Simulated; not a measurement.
# ε₂ of SiO₂ by PBE, LDA and r²SCAN

Cristobalite (SiO₂) in the tetragonal space group P4₁2₁2, a = 4.982 Å and c = 6.963 Å. The same cell was run with PBE, LDA and r²SCAN on 4 × 4 × 4 k-points, from independent transitions between the bands. The plot shows ε₂ for a field across the optic axis.

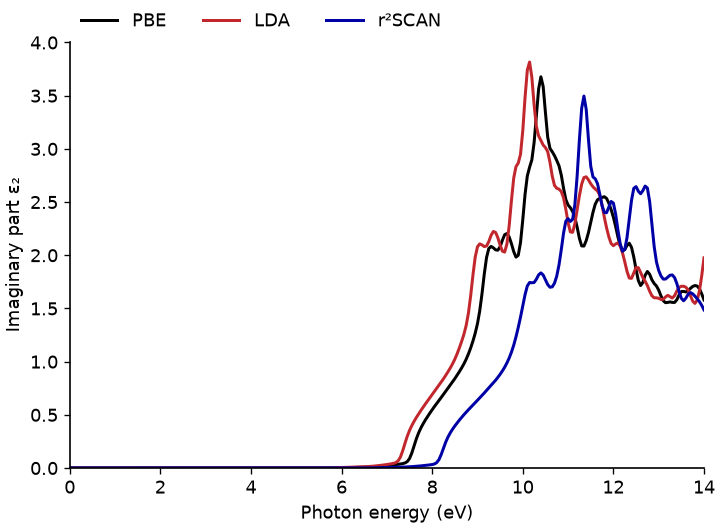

| functional | smallest vertical gap (eV) | ε∞, field across the optic axis |
| --- | --- | --- |
| PBE | 5.76 | 2.35 |
| LDA | 5.52 | 2.40 |
| r²SCAN | 6.37 | 2.22 |

r²SCAN opens the widest vertical gap, 6.37 eV, 0.85 eV more than LDA, and has the lowest ε∞. Moved up by 1.20 eV, the curve of LDA stays within 14 % of the tallest peak from that of r²SCAN. Small bumps can be left over from the k-mesh. The attraction between electron and hole is left out; with a gap this wide it binds excitons that shape the first part of a measured spectrum. Local fields are left out. All of these functionals as a rule give too small a gap.

Values given without a source come from calculations.

Measured cost of the runs behind these results (SCF and optical response, SiO2, 12 atoms, k-mesh 5×5×4, dense mesh 4×4×4), all on 4 threads of AMD EPYC 9R14 (Zen 4), shared host:

| level | cutoff | wall time |
| --- | --- | --- |
| PBE | 420 eV | 33 s |
| LDA | 420 eV | 33 s |
| r2SCAN | 500 eV | 49 s |
